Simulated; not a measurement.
# RbScS₂: from ε₂ to the dielectric constant ε∞

RbScS₂ in the trigonal space group R3̄m, with a = 3.830 Å and c = 22.656 Å. The response was computed with PBE, for independent particles, on a mesh of 10 × 10 × 10 k-points, with Gaussian lines of 0.25 eV full width. The field points across the optic axis.

By the Kramers–Kronig relation, ε₂ at all energies fixes ε₁ at zero, which with the ions held still is ε∞.

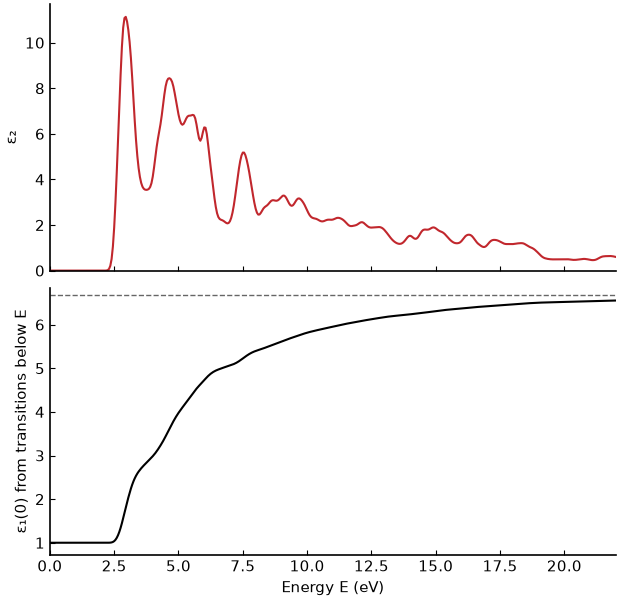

The lower curve adds up the transitions by ε₁(0) = 1 + (2/π) ∫ ε₂(E)/E dE, from zero to the energy on the axis. The dashed line marks where the run's own curve of ε₁ starts, 6.67. Half of what exceeds 1 is reached at 4.9 eV; transitions above 8 eV add 1.27. The integral ends at 6.55, so a small part comes from transitions beyond the plot. Weighted with E instead of 1/E, the same integral counts electrons: up to 22 eV it comes to 19.3 electrons for each RbScS₂.

Local fields, left out here, as a rule lower ε∞. The attraction between electron and hole is left out; it would move strength to lower energies. Since PBE tends to underestimate gaps, a measured ε∞ is probably lower.

The run (SCF and optical response, PBE, RbScS2, 4 atoms, k-mesh 7×7×7, cutoff 420 eV, dense mesh 10×10×10) took 32 s on 4 threads of Intel Xeon Platinum 8488C (Sapphire Rapids), shared host.
